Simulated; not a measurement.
**InGaP2: single-point calculation**

InGaP2 (R3m, 4 atoms in the cell), computed with DFT r2SCAN, scalar-relativistic, plane waves, PAW, no spin polarisation.

The structure derives from a Materials Project entry. It belongs to a series of runs on one base structure; here: input fault: lattice vectors in bohr read as angstrom.

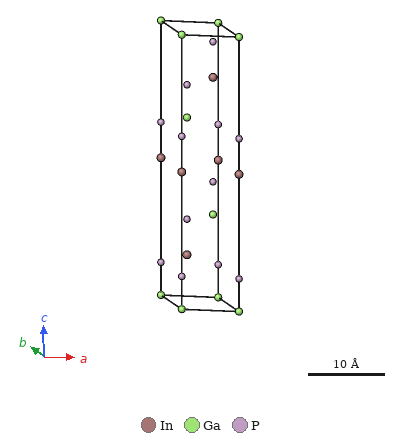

Fig. 1: The input geometry (ball-and-stick view of the cell 3 times as large as that of the calculation, set on its symmetry axes, seen slightly off an axis).

## Results in brief

| quantity | value |
| --- | --- |
| outcome | converged |
| space group (tolerance 0.01 Å) | R3m (160) |
| electrons treated | 36 |
| free energy | −10907.2491 eV |
| Fermi energy | −2.613 eV |
| gap on the k-point mesh | none (metallic) |
| pressure | −0.99 GPa |
| largest force (length of the vector) | 0.127 eV/Å |
| hardware | 1 thread of Oxide Virtual Turin-like (Zen 5), 32 GiB of memory available, shared host |
| wall time | 66 s |
| peak memory | 2.1 GiB |

## Input
```yaml
crystal:
  lattice:
    - [3.8311789158, 2.2119321783, 12.5370958538]
    - [-3.8311789158, 2.2119321783, 12.5370958538]
    - [0.0, -4.4238643567, 12.5370958537]
  atoms:
    - { symbol: In, position: [0.500247, 0.500247, 0.500247] }
    - { symbol: Ga, position: [0.000219, 0.000219, 0.000219] }
    - { symbol: P, position: [0.119575, 0.119575, 0.119575] }
    - { symbol: P, position: [0.629958, 0.629958, 0.629958] }
basis:
  ecutwfc: 500
kpoints:
  mp_grid: { grid: [3, 3, 3] }
hamiltonian:
  xc: r2scan
scf:
  occupations: { method: gaussian, width: 0.1 }
  max_iter: 72
output:
  forces: true
  stress: true
  eigenvalues: true
```

Launched with:
```bash
dft run input.yaml --threads 1 --pin off --max-ram 2560MiB --backend cpu --events-out ev --progress --plain --runs-dir out
```

## Log
```
basis.fft_grid_basis auto: the FFT boxes are laid along the combinations [[1, 0, -1], [0, 1, -1], [0, 0, 1]] of the cell's own vectors, 7.662, 7.662 and 13.295 Å long. The dense box has 60×60×100 points. Along the cell's own vectors, as sized, it would have 100×100×100, 2.78 times as many. Of the 6 symmetry operations that the crystal satisfies within crystal.symmetry.tolerance (time reversal apart; of a slab, those that keep its plane) the dense box along the cell's own vectors carries 6, and the one as laid loses 4 of those. basis.fft_grid_basis: typed keeps the cell's own vectors: state it where this run's energies or levels are differenced outside the engine with another run's, or held beside a run that keeps those vectors.
Engine: dft, x86_64-unknown-linux-gnu
Pseudopotentials: kind: paw
Pseudopotential: In, paw, valence charge 13, recommended cutoff 500 eV (meta_gga), In.paw
Pseudopotential: Ga, paw, valence charge 13, recommended cutoff 500 eV (meta_gga), Ga.paw
Pseudopotential: P, paw, valence charge 5, recommended cutoff 500 eV (meta_gga), P.paw
Functional definition: r2SCAN
  parameter k0 = 0.174
  parameter k1 = 0.065
  parameter a1 = 4.9479
  exchange = r2scan_x(k0 = k0, k1 = k1, a1 = a1)
  correlation = r2scan_c
Crystal: 4 atoms, lattice volume = 637.459 Å³
Basis set: ecut = 500 eV, 16053 PW (Γ), FFT grids on a1−a3, a2−a3, a3, exchange–correlation on 240×240×400 points (64 copies of the dense FFT grid, shifted against one another)
Bands: 22, of which v1, the nominal top of the filled ones, is band 18 counted from 1 (17 counted from 0)
Symmetry: 6 space group operations
Space group: R3m (ITA 160), of the structure as read, at distance tolerance 8.6e-5 Å
k-points: 6 of 27 (time reversal used)
Non-local potential: In, projectors of the file, l = 0: 2, l = 1: 2, l = 2: 2, l = 3: 2
Non-local potential: Ga, projectors of the file, l = 0: 2, l = 1: 2, l = 2: 3, l = 3: 1
Non-local potential: P, projectors of the file, l = 0: 2, l = 1: 2, l = 2: 2
PAW form: soft (Blöchl's): semilocal exchange-correlation on the pseudo side does not see the compensation charge
PAW frozen core: In, regenerated for the run's functional (the file was generated under x = pbe(κ = 0.804, μ = 0.2195149727645171), c = pbe(β = 0.06672455060314922))
PAW frozen core: Ga, regenerated for the run's functional (the file was generated under x = pbe(κ = 0.804, μ = 0.2195149727645171), c = pbe(β = 0.06672455060314922))
PAW frozen core: P, regenerated for the run's functional (the file was generated under x = pbe(κ = 0.804, μ = 0.2195149727645171), c = pbe(β = 0.06672455060314922))
PAW one-centre angular grid: In, 590 points (default); XC on 289 of its mesh's 2783 points in the sphere
PAW one-centre angular grid: Ga, 590 points (default); XC on 160 Gauss nodes
PAW one-centre angular grid: P, 302 points (default); XC on 160 Gauss nodes
Initial density: superposition of atomic densities (neutral atoms: chi_scale 0, normalization atom), corrected by the library's trained network
Initial wavefunctions: pseudopotential atomic-orbital guess
Functional: x = r2scan, c = r2scan; τ floored in thin density (d = 2e-4 eV/Å³)
SCF iter   1: F=—  HF=-10908.611354 eV  |F-HF|=—  |Δ(HF+E_count)|=         —  Δρ=2.53e-2  dr2=3.40e1  dr2_τ=1.28e-1  ethr=1.77e-3  ⟨swp⟩=4.8  Hψ=498  notcnv=0
preconditioner: auto → LDOS  [metal: Δε(μ)=0.007 eV  Ē_g=2.766 eV  σ=0.100 eV  W_gap=0.04  n_scr=48 (ndim 8)  ℏωp=5.1 eV  f_vac=0.507  D(μ)=27.71/eV (n_scr^D=232)  β→1.0]
SCF iter   2: F=—  HF=-10934.059118 eV  |F-HF|=—  |Δ(HF+E_count)|=    2.54e1  Δρ=4.68e-2  dr2=1.27e2  dr2_τ=7.19e-1  ethr=1.77e-3  ⟨swp⟩=5.2  Hψ=403  notcnv=0  recentre
SCF iter   3: F=—  HF=-10911.074227 eV  |F-HF|=—  |Δ(HF+E_count)|=    2.30e1  Δρ=3.30e-2  dr2=5.12e1  dr2_τ=2.64e-1  ethr=1.77e-3  ⟨swp⟩=5.0  Hψ=341  notcnv=0
SCF iter   4: F=—  HF=-10910.217397 eV  |F-HF|=—  |Δ(HF+E_count)|=   8.57e-1  Δρ=2.91e-2  dr2=4.19e1  dr2_τ=8.42e-2  ethr=1.77e-3  ⟨swp⟩=4.0  Hψ=217  notcnv=0
SCF iter   5: F=—  HF=-10910.328957 eV  |F-HF|=—  |Δ(HF+E_count)|=   1.12e-1  Δρ=2.88e-2  dr2=4.12e1  dr2_τ=1.28e-1  ethr=1.77e-3  ⟨swp⟩=2.0  Hψ=187  notcnv=0
SCF iter   6: F=—  HF=-10908.827288 eV  |F-HF|=—  |Δ(HF+E_count)|=    1.50e0  Δρ=2.56e-2  dr2=3.38e1  dr2_τ=1.19e-1  ethr=1.77e-3  ⟨swp⟩=4.8  Hψ=255  notcnv=0
SCF iter   7: F=—  HF=-10907.292445 eV  |F-HF|=—  |Δ(HF+E_count)|=    1.53e0  Δρ=7.43e-3  dr2=2.34e0  dr2_τ=1.08e-2  ethr=1.77e-3  ⟨swp⟩=3.5  Hψ=228  notcnv=0
SCF iter   8: F=—  HF=-10907.402632 eV  |F-HF|=—  |Δ(HF+E_count)|=   1.10e-1  Δρ=1.74e-2  dr2=1.60e1  dr2_τ=5.82e-2  ethr=1.77e-3  ⟨swp⟩=1.2  Hψ=149  notcnv=0  recentre
SCF iter   9: F=—  HF=-10907.505516 eV  |F-HF|=—  |Δ(HF+E_count)|=   1.03e-1  Δρ=1.91e-2  dr2=2.22e1  dr2_τ=6.52e-2  ethr=1.77e-3  ⟨swp⟩=1.5  Hψ=164  notcnv=0
SCF iter  10: F=—  HF=-10907.578525 eV  |F-HF|=—  |Δ(HF+E_count)|=   7.30e-2  Δρ=2.00e-2  dr2=2.39e1  dr2_τ=7.92e-2  ethr=1.77e-3  ⟨swp⟩=1.8  Hψ=154  notcnv=0
SCF iter  11: F=—  HF=-10907.282923 eV  |F-HF|=—  |Δ(HF+E_count)|=   2.96e-1  Δρ=7.95e-3  dr2=3.68e0  dr2_τ=1.20e-2  ethr=1.77e-3  ⟨swp⟩=1.7  Hψ=176  notcnv=0
SCF iter  12: F=—  HF=-10907.283220 eV  |F-HF|=—  |Δ(HF+E_count)|=   2.97e-4  Δρ=9.13e-3  dr2=4.80e0  dr2_τ=1.63e-2  ethr=1.77e-3  ⟨swp⟩=1.0  Hψ=132  notcnv=0
SCF iter  13: F=—  HF=-10907.248416 eV  |F-HF|=—  |Δ(HF+E_count)|=   3.48e-2  Δρ=4.83e-4  dr2=7.42e-3  dr2_τ=2.58e-5  ethr=1.77e-3  ⟨swp⟩=1.2  Hψ=142  notcnv=0
SCF iter  14: F=—  HF=-10907.252147 eV  |F-HF|=—  |Δ(HF+E_count)|=   3.73e-3  Δρ=2.98e-3  dr2=5.05e-1  dr2_τ=1.75e-3  ethr=2.06e-5  ⟨swp⟩=1.3  Hψ=170  notcnv=0
SCF iter  15: F=—  HF=-10907.249672 eV  |F-HF|=—  |Δ(HF+E_count)|=   2.47e-3  Δρ=1.24e-3  dr2=8.18e-2  dr2_τ=2.80e-4  ethr=2.06e-5  ⟨swp⟩=1.7  Hψ=139  notcnv=0
SCF iter  16: F=—  HF=-10907.249108 eV  |F-HF|=—  |Δ(HF+E_count)|=   5.64e-4  Δρ=3.01e-4  dr2=5.16e-3  dr2_τ=1.90e-5  ethr=2.06e-5  ⟨swp⟩=1.0  Hψ=132  notcnv=0
SCF iter  17: F=—  HF=-10907.249119 eV  |F-HF|=—  |Δ(HF+E_count)|=   1.07e-5  Δρ=3.57e-4  dr2=7.06e-3  dr2_τ=2.90e-5  ethr=1.43e-5  ⟨swp⟩=1.7  Hψ=144  notcnv=0
SCF iter  18: F=—  HF=-10907.249118 eV  |F-HF|=—  |Δ(HF+E_count)|=   1.07e-6  Δρ=3.67e-4  dr2=7.78e-3  dr2_τ=1.25e-5  ethr=1.43e-5  ⟨swp⟩=1.5  Hψ=145  notcnv=0
SCF iter  19: F=—  HF=-10907.249065 eV  |F-HF|=—  |Δ(HF+E_count)|=   5.29e-5  Δρ=4.97e-5  dr2=1.40e-4  dr2_τ=7.91e-8  ethr=1.43e-5  ⟨swp⟩=1.0  Hψ=132  notcnv=0
SCF iter  20: F=—  HF=-10907.249063 eV  |F-HF|=—  |Δ(HF+E_count)|=   2.19e-6  Δρ=1.04e-5  dr2=4.25e-6  dr2_τ=4.95e-8  ethr=3.88e-7  ⟨swp⟩=1.0  Hψ=132  notcnv=0
SCF iter  21: F=—  HF=-10907.249122 eV  |F-HF|=—  |Δ(HF+E_count)|=   5.93e-5  Δρ=6.43e-6  dr2=1.67e-6  dr2_τ=5.73e-9  ethr=1.18e-8  ⟨swp⟩=2.0  Hψ=141  notcnv=0
SCF iter  22: F=—  HF=-10907.249122 eV  |F-HF|=—  |Δ(HF+E_count)|=   4.63e-8  Δρ=2.94e-6  dr2=1.16e-7  dr2_τ=1.56e-9  ethr=4.64e-9  ⟨swp⟩=1.2  Hψ=133  notcnv=0
SCF iter  23: F=-10907.249122 eV  HF=-10907.249122 eV  |F-HF|=2.07e-8  |Δ(HF+E_count)|=   1.77e-8  Δρ=1.01e-6  dr2=4.39e-8  dr2_τ=2.24e-10  ethr=2.78e-10  ⟨swp⟩=6.8  Hψ=614  notcnv=0
SCF 1 converged in 23 iterations: F = -10907.249122 eV  dr2 = 4.39e-8
  greatest PAW one-centre occupation: 0.995 electrons in one spin orbital (limit 2), on the Ga atom at site 1 (counted from 0), in its partial waves of l = 2
```

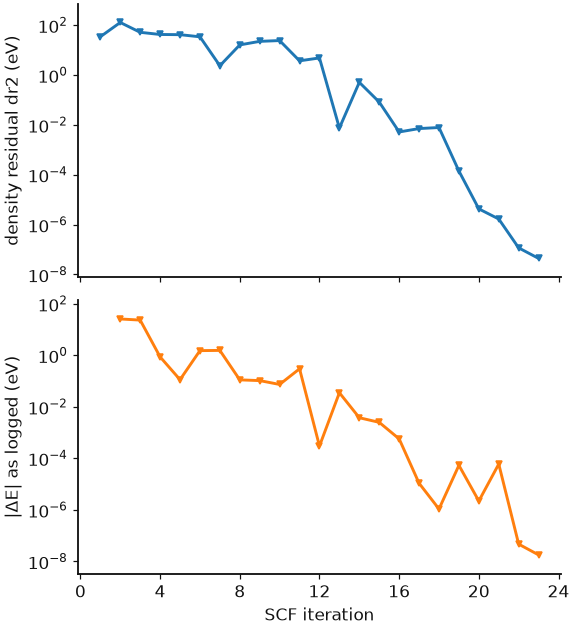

Fig. 2: Convergence of the self-consistent field: density residual dr2 and size of the energy change against the SCF iteration. The residual falls unevenly and jumps up by a factor of two or more 3 times on the way down.

```
SCF converged after 23 iterations
Free energy (F): -10907.249122 eV
Harris-Foulkes:  -10907.249122 eV  (|F-HF|=2.07e-8)
Internal energy: -10907.039537 eV  (E = F + TS)
E sigma→0 (E₀):  -10907.144330 eV
Entropy (-TS):   -0.209585 eV (-52.396 meV/atom)
Fermi energy:    -2.613391 eV
--- Per-component energies (eV) ---
  E_band       = -485.861225
  E_kinetic    = 471.988731
  E_local      = -5624.777453  (includes V_loc(G=0)·N_el)
  E_nonlocal   = 853.390191
  E_hartree    = 2399.858599
  E_xc         = -364.326259
  E_vxc        = -277.684871  (∫ρ·V_xc dr)
  E_paw        = -7324.637401  (= ΣΔE_a)
  E_vpaw       = -728.169966  (= ΣTr[D̂ρ^β])
  E_aug_tail   = -0.000032  (compensation charges beyond the density's cutoff)
  E_vtau       = 19.672000  (kinetic-family band-sum trace: ∫τ·v_τ [+ j·A + Jᵃ·Aᵃ] dr)
  E_ewald      = -1318.666704
  E_core_change = 0.130792  (= ΣΔE_core)
  E_smearing   = -0.209585  (= −TS)
  E_closure    = -0.000000  (closes the sum)
  Σ components = -10907.249122   (vs F -10907.249122, Δ=0.00e0)
--- Forces (eV/Å), atoms counted from 1 ---
  atom   1  In     0.00000000     0.00000000    -0.09170953
  atom   2  Ga    -0.00000000    -0.00000000     0.12662305
  atom   3  P      0.00000000     0.00000000    -0.03010996
  atom   4  P      0.00000000     0.00000000    -0.00479172
  max |Σ_I F_I| component: 1.18e-5 eV/Å
--- Stress (GPa, compression-positive) ---
       -0.970944      -0.000000       0.000000
       -0.000000      -0.970944       0.000000
        0.000000       0.000000      -1.030466
  P = ⅓ Tr σ = -0.9908 GPa (-9.908 kbar)
--- Band table (eV; the first three rows and the last of 6) ---
  k-point 0: bands = ["-19.5947", "-19.5947", "-19.5888", "-19.5888", "-19.5862", "-19.1248", "-19.1248", "-19.1244", "-19.1225", "-19.1225", "-11.1317", "-11.1047", "-8.5672", "-7.8106", "-2.6762", "-2.6566", "-2.6566", "-2.6056", "-2.6001", "-2.6001", "-1.2847", "-1.2388"]
  k-point 1: bands = ["-19.5947", "-19.5947", "-19.5888", "-19.5888", "-19.5862", "-19.1248", "-19.1248", "-19.1244", "-19.1225", "-19.1225", "-11.1287", "-11.1028", "-8.5735", "-7.8142", "-2.7665", "-2.6927", "-2.6845", "-2.6586", "-2.5846", "-2.5510", "-1.3729", "-1.3440"]
  k-point 2: bands = ["-19.5947", "-19.5947", "-19.5888", "-19.5888", "-19.5862", "-19.1248", "-19.1248", "-19.1244", "-19.1225", "-19.1225", "-11.1287", "-11.1028", "-8.5735", "-7.8142", "-2.7425", "-2.7104", "-2.6535", "-2.6440", "-2.6391", "-2.5514", "-1.4240", "-1.2861"]
  k-point 5: bands = ["-19.5947", "-19.5947", "-19.5888", "-19.5888", "-19.5862", "-19.1248", "-19.1248", "-19.1244", "-19.1225", "-19.1225", "-11.1286", "-11.1028", "-8.5735", "-7.8142", "-2.7326", "-2.6996", "-2.6971", "-2.6512", "-2.5940", "-2.5638", "-1.4252", "-1.3132"]
```

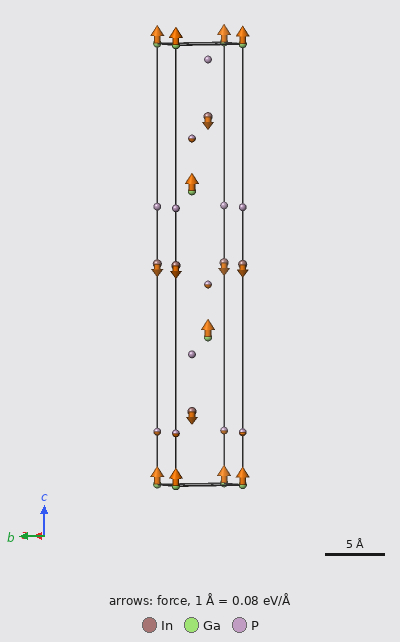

Fig. 3: Forces on the atoms as orange arrows (ball-and-stick view of the cell 3 times as large as that of the calculation, set on its symmetry axes, seen at an oblique angle); the smallest are left out. The largest act on Ga2 (0.13 eV/Å); In1 (0.09 eV/Å). Atoms are counted from 1 in the order of the input and aren't labelled in the picture. The geometry is not a stationary point of this energy.
